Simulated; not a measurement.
# PdWSe3: one candidate of a structure search, part 2 of 3

Where does this trial cell of PdWSe3 go when cell and atoms are let free?

DFT PBE, scalar-relativistic, plane waves, PAW.

**4. A loose first relaxation**

input.yaml reads:

```yaml
crystal:
  lattice:
    - [5.03113462, 0.0, 0.0]
    - [0.0, 5.03113462, 0.0]
    - [0.0, 0.0, 5.03113462]
  atoms:
    - { symbol: Pd, position: [0.0, 0.0, 0.0] }
    - { symbol: W, position: [0.5, 0.5, 0.5] }
    - { symbol: Se, position: [0.5, 0.0, 0.5] }
    - { symbol: Se, position: [0.0, 0.5, 0.5] }
    - { symbol: Se, position: [0.5, 0.5, 0.0] }
basis:
  ecutwfc: 420
kpoints:
  mp_grid: { grid: [4, 4, 4] }
hamiltonian:
  xc: pbe
scf:
  occupations: { method: gaussian, width: 0.1 }
  lower_state_search: "off"
output:
  forces: true
  stress: true
  eigenvalues: true
relax:
  adjacent_minimum: "off"
  f_tol: 0.04
  max_steps: 70
  cell: { stress_tol: 0.4 }
```

The run is started by

```sh
$ dft run input.yaml --threads 1 --pin off --max-ram 2560MiB --backend cpu --events-out ev --progress --plain --runs-dir out
```

Standard output:

```text
Warning: RAYON_NUM_THREADS=1 ignored (pool sized by the plan → 1); use --threads N
Engine: dft, aarch64-unknown-linux-gnu
Pseudopotentials: kind: paw
Pseudopotential: Pd, paw, valence charge 18, recommended cutoff 420 eV (normal), Pd.paw
Pseudopotential: W, paw, valence charge 14, recommended cutoff 420 eV (normal), W.paw
Pseudopotential: Se, paw, valence charge 16, recommended cutoff 420 eV (normal), Se.paw
Functional definition: PBE
  parameter kappa = 0.804
  parameter beta = 0.06672455060314922
  exchange = pbe_x(kappa = kappa, mu = beta*pi^2/3)
  correlation = pbe_c(beta = beta)
Crystal: 5 atoms, lattice volume = 127.350 Å³
Basis set: ecut = 420 eV, 2517 PW (Γ), exchange–correlation on 72×72×72 points (8 copies of the dense FFT grid, shifted against one another)
Bands: 48, of which v1, the nominal top of the filled ones, is band 40 counted from 1 (39 counted from 0)
Symmetry: 48 space group operations
Space group: Pm-3m (ITA 221), of the structure as read, at distance tolerance 5.0e-5 Å
k-points: 10 of 64
Non-local potential: Pd, projectors of the file, l = 0: 2, l = 1: 2, l = 2: 2, l = 3: 1
Non-local potential: W, projectors of the file, l = 0: 3, l = 1: 2, l = 2: 2, l = 3: 1
Non-local potential: Se, projectors of the file, l = 0: 2, l = 1: 2, l = 2: 3, l = 3: 1
PAW form: soft (Blöchl's): semilocal exchange-correlation on the pseudo side does not see the compensation charge
PAW one-centre angular grid: Pd, 590 points (default); XC on 64 Gauss nodes
PAW one-centre angular grid: W, 590 points (default); XC on 64 Gauss nodes
PAW one-centre angular grid: Se, 590 points (default); XC on 64 Gauss nodes
Initial density: superposition of atomic densities (neutral atoms: chi_scale 0, normalization atom), corrected by the library's trained network
Initial wavefunctions: pseudopotential atomic-orbital guess
Functional: x = pbe(κ = 0.804, μ = 0.2195149727645171), c = pbe(β = 0.06672455060314922)
SCF iter   1: F=—  HF=-33762.093955 eV  |F-HF|=—  |Δ(HF+E_count)|=         —  Δρ=9.08e-3  dr2=2.55e-1  ethr=1.77e-3  ⟨swp⟩=6.1  Hψ=1703  notcnv=0
preconditioner: auto → LDOS  [metal: Δε(μ)=0.067 eV  Ē_g=6.911 eV  σ=0.100 eV  W_gap=0.36  n_scr=32 (ndim 8)  ℏωp=19.2 eV  f_vac=0.036  D(μ)=3.63/eV (n_scr^D=26)  β→1.0]
SCF iter   2: F=—  HF=-33762.093523 eV  |F-HF|=—  |Δ(HF+E_count)|=   4.32e-4  Δρ=7.59e-3  dr2=1.60e-1  ethr=3.18e-4  ⟨swp⟩=1.9  Hψ=605  notcnv=0  defer=9
SCF iter   3: F=—  HF=-33762.081915 eV  |F-HF|=—  |Δ(HF+E_count)|=   1.16e-2  Δρ=1.36e-3  dr2=5.67e-3  ethr=2.00e-4  ⟨swp⟩=1.8  Hψ=494  notcnv=0  defer=9
SCF iter   4: F=—  HF=-33762.081630 eV  |F-HF|=—  |Δ(HF+E_count)|=   2.84e-4  Δρ=3.89e-4  dr2=4.91e-4  ethr=7.08e-6  ⟨swp⟩=1.1  Hψ=457  notcnv=0  defer=9
SCF iter   5: F=—  HF=-33762.081596 eV  |F-HF|=—  |Δ(HF+E_count)|=   3.44e-5  Δρ=9.11e-5  dr2=2.95e-5  ethr=6.13e-7  ⟨swp⟩=1.5  Hψ=472  notcnv=0  defer=9
SCF iter   6: F=—  HF=-33762.081537 eV  |F-HF|=—  |Δ(HF+E_count)|=   5.89e-5  Δρ=1.88e-5  dr2=7.06e-7  ethr=3.68e-8  ⟨swp⟩=2.0  Hψ=502  notcnv=0  defer=9
SCF iter   7: F=-33762.081537 eV  HF=-33762.081537 eV  |F-HF|=4.84e-8  |Δ(HF+E_count)|=   7.59e-8  Δρ=5.99e-6  dr2=7.80e-8  ethr=1.25e-10  ⟨swp⟩=8.5  Hψ=1946  notcnv=0
SCF 1 converged in 7 iterations: F = -33762.081537 eV  dr2 = 7.80e-8
relax step   1: F+E_penalty+E_count = -33762.08153707 eV  Δ(F+E_penalty+E_count) = +0.000e0 eV  max|allowed force component| = 1.010e-28 eV/Å  Δτ_max = 0.0000 Å  P = -5.081 GPa  Ω = 127.350 Å³  (7 SCF iters, dr2 threshold 1.00e-7 eV, accepted)
Crystal: 5 atoms, lattice volume = 115.717 Å³
Basis set: ecut = 420 eV, 2301 PW (Γ), exchange–correlation on 72×72×72 points (8 copies of the dense FFT grid, shifted against one another)
Initial density: handed on by an earlier stage of this run
Initial wavefunctions: those handed on with the density
iter 1 solved again at ethr=8.46e-4 eV; its pass at ethr=3.10e-3 eV (dr2=6.76e-1 eV) is discarded
SCF iter   1: F=—  HF=-33762.272023 eV  |F-HF|=—  |Δ(HF+E_count)|=         —  Δρ=1.42e-2  dr2=6.81e-1  ethr=8.46e-4  ⟨swp⟩=1.0  Hψ=2117  notcnv=0
preconditioner: auto → LDOS  [metal: Δε(μ)=0.080 eV  Ē_g=7.330 eV  σ=0.100 eV  W_gap=0.42  n_scr=26 (ndim 8)  ℏωp=20.1 eV  f_vac=0.022  D(μ)=4.02/eV (n_scr^D=26)  β→1.0]
SCF iter   2: F=—  HF=-33763.182124 eV  |F-HF|=—  |Δ(HF+E_count)|=   9.10e-1  Δρ=4.76e-2  dr2=6.85e0  ethr=8.46e-4  ⟨swp⟩=3.0  Hψ=828  notcnv=0  recentre
preconditioner: auto → Resta (q_TF=auto, 2.566 Å⁻¹)  ε∞=7.8  [insulator: Δε(μ)=0.226 eV  Ē_g=7.696 eV  σ=0.100 eV  W_gap=0.88  n_scr=26 (ndim 8)  ℏωp=20.1 eV  f_vac=0.021  D(μ)=0.45/eV (n_scr^D=0)  ε∞_Penn≈7.8  β→0.5]
SCF iter   3: F=—  HF=-33762.219325 eV  |F-HF|=—  |Δ(HF+E_count)|=   9.63e-1  Δρ=5.90e-3  dr2=6.53e-2  ethr=8.46e-4  ⟨swp⟩=3.0  Hψ=870  notcnv=0  defer=20
SCF iter   4: F=—  HF=-33762.215166 eV  |F-HF|=—  |Δ(HF+E_count)|=   4.16e-3  Δρ=1.77e-3  dr2=3.74e-3  ethr=8.16e-5  ⟨swp⟩=1.0  Hψ=460  notcnv=0  defer=20
SCF iter   5: F=—  HF=-33762.214080 eV  |F-HF|=—  |Δ(HF+E_count)|=   1.09e-3  Δρ=6.74e-4  dr2=5.78e-4  ethr=4.68e-6  ⟨swp⟩=2.1  Hψ=594  notcnv=0  defer=20
SCF iter   6: F=—  HF=-33762.213987 eV  |F-HF|=—  |Δ(HF+E_count)|=   9.31e-5  Δρ=1.84e-4  dr2=8.64e-5  ethr=7.22e-7  ⟨swp⟩=2.1  Hψ=595  notcnv=0  defer=20
SCF iter   7: F=—  HF=-33762.214003 eV  |F-HF|=—  |Δ(HF+E_count)|=   1.57e-5  Δρ=7.95e-5  dr2=1.12e-5  ethr=1.08e-7  ⟨swp⟩=1.3  Hψ=586  notcnv=0  defer=20
SCF iter   8: F=—  HF=-33762.214004 eV  |F-HF|=—  |Δ(HF+E_count)|=   1.12e-6  Δρ=6.00e-5  dr2=8.69e-6  ethr=1.39e-8  ⟨swp⟩=2.2  Hψ=798  notcnv=0  defer=20
SCF iter   9: F=-33762.214004 eV  HF=-33762.214004 eV  |F-HF|=9.31e-9  |Δ(HF+E_count)|=   7.73e-8  Δρ=8.27e-6  dr2=1.41e-7  ethr=6.25e-10  ⟨swp⟩=7.6  Hψ=1902  notcnv=0
SCF 2 converged in 9 iterations: F = -33762.214004 eV  dr2 = 1.41e-7
relax step   2: F+E_penalty+E_count = -33762.21400403 eV  Δ(F+E_penalty+E_count) = -1.325e-1 eV  max|allowed force component| = 2.090e-29 eV/Å  Δτ_max = 0.0000 Å  P = +2.160 GPa  Ω = 115.717 Å³  energy of the carried Pulay correction = +1.672e-3 eV  (9 SCF iters, dr2 threshold 5.00e-7 eV, accepted)
Crystal: 5 atoms, lattice volume = 118.958 Å³
Basis set: ecut = 420 eV, 2325 PW (Γ), exchange–correlation on 72×72×72 points (8 copies of the dense FFT grid, shifted against one another)
iter 1 solved again at ethr=1.18e-4 eV; its pass at ethr=3.10e-3 eV (dr2=9.45e-2 eV) is discarded
SCF iter   1: F=—  HF=-33762.238838 eV  |F-HF|=—  |Δ(HF+E_count)|=         —  Δρ=5.29e-3  dr2=9.44e-2  ethr=1.18e-4  ⟨swp⟩=1.0  Hψ=2069  notcnv=0
preconditioner: auto → LDOS  [insulator: Δε(μ)=0.227 eV  Ē_g=7.259 eV  σ=0.100 eV  W_gap=0.57  n_scr=26 (ndim 8)  ℏωp=19.9 eV  f_vac=0.025  D(μ)=4.30/eV (n_scr^D=32)  ε∞_Penn≈8.5  β→1.0]
SCF iter   2: F=—  HF=-33762.234144 eV  |F-HF|=—  |Δ(HF+E_count)|=   4.69e-3  Δρ=3.07e-3  dr2=2.47e-2  ethr=1.18e-4  ⟨swp⟩=2.0  Hψ=590  notcnv=0
SCF iter   3: F=—  HF=-33762.231928 eV  |F-HF|=—  |Δ(HF+E_count)|=   2.22e-3  Δρ=7.02e-4  dr2=1.21e-3  ethr=3.09e-5  ⟨swp⟩=1.6  Hψ=496  notcnv=0
SCF iter   4: F=—  HF=-33762.231854 eV  |F-HF|=—  |Δ(HF+E_count)|=   7.38e-5  Δρ=2.16e-4  dr2=1.62e-4  ethr=1.52e-6  ⟨swp⟩=1.1  Hψ=481  notcnv=0
SCF iter   5: F=—  HF=-33762.231849 eV  |F-HF|=—  |Δ(HF+E_count)|=   5.21e-6  Δρ=5.11e-5  dr2=8.34e-6  ethr=2.02e-7  ⟨swp⟩=1.8  Hψ=510  notcnv=0
SCF iter   6: F=-33762.231848 eV  HF=-33762.231848 eV  |F-HF|=2.24e-7  |Δ(HF+E_count)|=   9.47e-7  Δρ=1.21e-5  dr2=2.71e-7  ethr=6.25e-10  ⟨swp⟩=3.6  Hψ=1893  notcnv=0
SCF 3 converged in 6 iterations: F = -33762.231848 eV  dr2 = 2.71e-7
relax step   3: F+E_penalty+E_count = -33762.23184760 eV  Δ(F+E_penalty+E_count) = -1.784e-2 eV  max|allowed force component| = 1.080e-29 eV/Å  Δτ_max = 0.0000 Å  P = -0.285 GPa  Ω = 118.958 Å³  energy of the carried Pulay correction = +1.190e-3 eV  (6 SCF iters, dr2 threshold 5.00e-7 eV, accepted)
Initial wavefunctions: pseudopotential atomic-orbital guess (no wavefunctions were taken with the density)
iter 1 solved again at ethr=4.57e-7 eV; its pass at ethr=3.10e-3 eV (dr2=3.65e-4 eV) is discarded
SCF iter   1: F=—  HF=-33762.230435 eV  |F-HF|=—  |Δ(HF+E_count)|=         —  Δρ=1.12e-4  dr2=2.66e-6  ethr=4.57e-7  ⟨swp⟩=3.0  Hψ=2752  notcnv=0
preconditioner: auto → LDOS  [metal: Δε(μ)=0.065 eV  Ē_g=7.231 eV  σ=0.100 eV  W_gap=0.33  n_scr=26 (ndim 8)  ℏωp=19.9 eV  f_vac=0.025  D(μ)=4.57/eV (n_scr^D=32)  β→1.0]
SCF iter   2: F=—  HF=-33762.230441 eV  |F-HF|=—  |Δ(HF+E_count)|=   5.93e-6  Δρ=6.37e-5  dr2=6.00e-6  ethr=3.33e-9  ⟨swp⟩=2.0  Hψ=881  notcnv=0
SCF iter   3: F=—  HF=-33762.230440 eV  |F-HF|=—  |Δ(HF+E_count)|=   7.76e-7  Δρ=1.26e-5  dr2=3.43e-7  ethr=3.33e-9  ⟨swp⟩=2.0  Hψ=880  notcnv=0
SCF iter   4: F=—  HF=-33762.230440 eV  |F-HF|=—  |Δ(HF+E_count)|=   4.94e-8  Δρ=7.01e-6  dr2=1.63e-7  ethr=4.29e-10  ⟨swp⟩=2.6  Hψ=792  notcnv=0
SCF iter   5: F=—  HF=-33762.230440 eV  |F-HF|=—  |Δ(HF+E_count)|=   5.54e-9  Δρ=5.56e-6  dr2=5.47e-8  ethr=2.04e-10  ⟨swp⟩=1.0  Hψ=480  notcnv=0
SCF iter   6: F=—  HF=-33762.230440 eV  |F-HF|=—  |Δ(HF+E_count)|=   5.39e-9  Δρ=1.44e-6  dr2=3.67e-9  ethr=6.84e-11  ⟨swp⟩=1.8  Hψ=490  notcnv=0
SCF iter   7: F=-33762.230440 eV  HF=-33762.230440 eV  |F-HF|=7.28e-12  |Δ(HF+E_count)|=  3.20e-10  Δρ=5.65e-8  dr2=4.05e-12  ethr=4.00e-12  ⟨swp⟩=3.6  Hψ=1337  notcnv=0
SCF 4 converged in 7 iterations: F = -33762.230440 eV  dr2 = 4.05e-12
relax step   4: F+E_penalty+E_count = -33762.23044040 eV  Δ(F+E_penalty+E_count) = +1.407e-3 eV  max|allowed force component| = 1.296e-29 eV/Å  Δτ_max = 0.0000 Å  P = -0.280 GPa  Ω = 118.958 Å³  stress off target by 2.80e-1 GPa  SCF on the basis re-selected at this cell (its energy is not comparable with the rows above)  (7 SCF iters)
basis re-selected at this cell: Δ(F+E_penalty+E_count) = +1.407e-3 eV, ΔP = +0.005 GPa vs the last step (what re-selecting the basis moved, of the pressure what is left beyond the Pulay correction that the steps carried, after the strain that the cell walked since its last selection, with what the two solves' SCF thresholds leave and, on support functions, any second-order correction that the steps lacked; it is no measure of the basis error at this ecutwfc). This SCF's stress stands 2.80e-1 GPa from its target on what of the cell is left free (relax.cell.stress_tol is 4.00e-1 GPa) and its largest allowed force component is 1.30e-29 eV/Å (relax.f_tol is 4.00e-2 eV/Å): within both
SCF converged after 7 iterations
Free energy (F): -33762.230440 eV
Harris-Foulkes:  -33762.230440 eV  (|F-HF|=7.28e-12)
Internal energy: -33762.207582 eV  (E = F + TS)
E sigma→0 (E₀):  -33762.219011 eV
Entropy (-TS):   -0.022858 eV (-4.572 meV/atom)
Fermi energy:    10.034712 eV
--- Per-component energies (eV) ---
  E_band       = -1623.832807
  E_kinetic    = 1319.600581
  E_local      = -10783.254059  (includes V_loc(G=0)·N_el)
  E_nonlocal   = -1563.335529
  E_hartree    = 4972.049202
  E_xc         = -742.886834
  E_vxc        = -737.639736  (∫ρ·V_xc dr)
  E_paw        = -18050.592128  (= ΣΔE_a)
  E_vpaw       = 196.698957  (= ΣTr[D̂ρ^β])
  E_aug_tail   = -0.001601  (compensation charges beyond the density's cutoff)
  E_ewald      = -8913.787215
  E_smearing   = -0.022858  (= −TS)
  E_closure    = 0.000000  (closes the sum)
  Σ components = -33762.230440   (vs F -33762.230440, Δ=0.00e0)
--- Forces (eV/Å), atoms counted from 1 ---
  atom   1  Pd     0.00000000     0.00000000     0.00000000
  atom   2  W      0.00000000    -0.00000000    -0.00000000
  atom   3  Se    -0.00000000     0.00000000    -0.00000000
  atom   4  Se     0.00000000    -0.00000000     0.00000000
  atom   5  Se    -0.00000000     0.00000000    -0.00000000
  max |Σ_I F_I| component: 1.41e-29 eV/Å
--- Stress (GPa, compression-positive) ---
       -0.279643       0.000000       0.000000
        0.000000      -0.279643       0.000000
        0.000000       0.000000      -0.279643
  P = ⅓ Tr σ = -0.2796 GPa (-2.796 kbar)
--- Band table (eV; the first three rows and the last of 10) ---
  k-point 0: bands = ["-72.4204", "-65.0425", "-38.2266", "-38.2266", "-38.2266", "-37.8949", "-37.8949", "-37.8945", "-37.8744", "-37.8744", "-37.8744", "-37.8738", "-37.8738", "-37.8728", "-37.8728", "-37.8728", "-37.8723", "-37.8710", "-37.8710", "-37.8710", "-29.3078", "-29.3078", "-29.3078", "-4.4316", "-2.9006", "-2.9006", "5.6209", "5.6209", "5.6209", "8.2809", "8.2809", "8.2809", "8.6685", "8.6685", "8.6685", "9.0434", "9.0434", "9.3243", "9.3243", "9.3243", "9.3287", "9.3287", "9.3287", "10.4610", "10.7218", "10.7218", "13.5955", "16.6293"]
  k-point 1: bands = ["-72.4204", "-65.0425", "-38.2267", "-38.2266", "-38.2266", "-37.8970", "-37.8949", "-37.8946", "-37.8744", "-37.8740", "-37.8740", "-37.8738", "-37.8736", "-37.8728", "-37.8728", "-37.8728", "-37.8725", "-37.8715", "-37.8715", "-37.8710", "-29.3076", "-29.3076", "-29.3046", "-4.2190", "-2.8927", "-2.8877", "4.7659", "5.7369", "5.7369", "7.0977", "7.0977", "7.5565", "7.9839", "8.3532", "8.8097", "8.8097", "9.1553", "9.2522", "9.6449", "9.6800", "9.6800", "10.4656", "10.4656", "10.7030", "11.3924", "11.9234", "15.5443", "16.0486"]
  k-point 2: bands = ["-72.4204", "-65.0425", "-38.2267", "-38.2267", "-38.2267", "-37.8993", "-37.8949", "-37.8947", "-37.8744", "-37.8738", "-37.8733", "-37.8730", "-37.8730", "-37.8728", "-37.8728", "-37.8728", "-37.8728", "-37.8725", "-37.8725", "-37.8710", "-29.3073", "-29.3073", "-29.3015", "-3.9749", "-2.8956", "-2.8747", "3.9895", "6.0466", "6.0466", "6.3323", "6.3323", "6.7734", "7.6269", "8.4408", "8.6673", "8.6673", "9.1602", "9.2521", "9.9259", "10.0379", "10.0379", "10.6756", "11.3662", "11.3662", "11.7700", "13.2937", "14.3335", "16.6068"]
  k-point 9: bands = ["-72.4204", "-65.0424", "-38.2267", "-38.2267", "-38.2267", "-37.8994", "-37.8994", "-37.8994", "-37.8739", "-37.8739", "-37.8739", "-37.8733", "-37.8730", "-37.8730", "-37.8730", "-37.8726", "-37.8726", "-37.8717", "-37.8717", "-37.8717", "-29.3004", "-29.3004", "-29.3004", "-2.7946", "-2.7946", "-2.7946", "2.5596", "4.5795", "4.5795", "4.8843", "4.8843", "4.8843", "9.2261", "9.2261", "9.2261", "9.2859", "9.2859", "10.2427", "10.2427", "10.2427", "10.6078", "11.3036", "11.3036", "11.3036", "16.2670", "16.2670", "16.2670", "17.6424"]
--- Relaxed structure (3 steps of the walk, 3 accepted, 1 SCFs on fresh bases) ---
  F+E_penalty+E_count = -33762.23044040 eV   max|allowed force component| = 1.296e-29 eV/Å   (the final SCF, on the basis selected at the relaxed cell)
  cell:  # Å, volume = 118.9583 Å³
    - [4.918110171258756, 8.345696425678021e-34, -1.5407439555097887e-33]
    - [8.345696425678021e-34, 4.918110171258756, -6.419766481290786e-35]
    - [-1.6691392851356043e-33, -6.419766481290786e-35, 4.918110171258756]
  atoms:
    - { symbol: Pd, position: [9.697658469237427e-35, -3.4197006181200995e-34, -1.3780883087947355e-34] }
    - { symbol: W, position: [0.5, 0.5, 0.5] }
    - { symbol: Se, position: [0.5, 2.169213078659761e-35, 0.5] }
    - { symbol: Se, position: [-1.1484069239894508e-35, 0.5, 0.5] }
    - { symbol: Se, position: [0.5, 0.5, 2.641335925189855e-34] }
```

Wall time 17 s (1 thread of Arm Neoverse V1, shared host); peak memory 0.41 GiB.

Relaxation path:

```csv
step,energy from step 1 (eV/cell),largest force component (eV/Å),pressure (GPa),volume (Å³)
1,0.0000,0.0000,-5.08,127.35
2,-0.1325,0.0000,2.16,115.72
3,-0.1503,0.0000,-0.28,118.96
4,-0.1489,0.0000,-0.28,118.96
```

Step 1 is the start. Step 4 repeats the geometry before it on a plane-wave basis chosen anew for that cell, so its energy need not be comparable with the rows above.

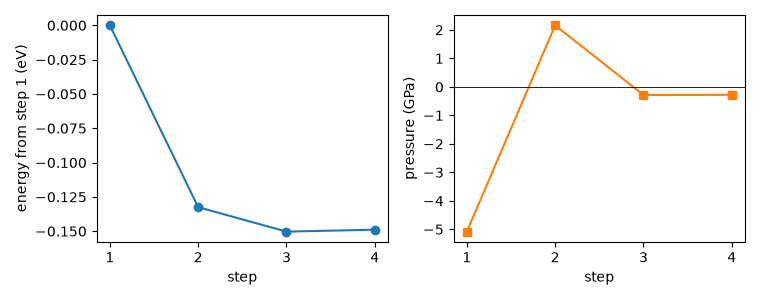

Energy and pressure along the relaxation.

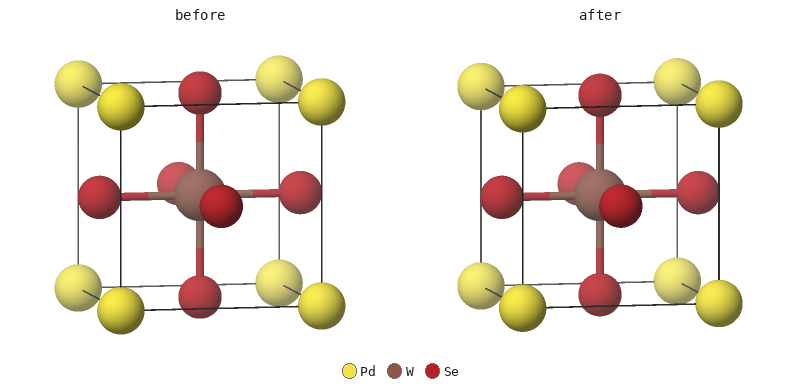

The structure before (left) and after (right) the relaxation, drawn at the same scale.

|  | before | after | change |
| --- | --- | --- | --- |
| a (Å) | 5.031 | 4.918 | -2.2 % |
| b (Å) | 5.031 | 4.918 | -2.2 % |
| c (Å) | 5.031 | 4.918 | -2.2 % |
| volume (Å³/atom) | 25.47 | 23.79 | -6.6 % |
| shortest distance (Å) | 2.516 | 2.459 | -2.2 % |
| space group (0.01 Å) | Pm-3m | Pm-3m | same |

The run keeps the 48 symmetry operations of the start, so it could not have lowered the symmetry.

(Part 2 of 3 ends here.)
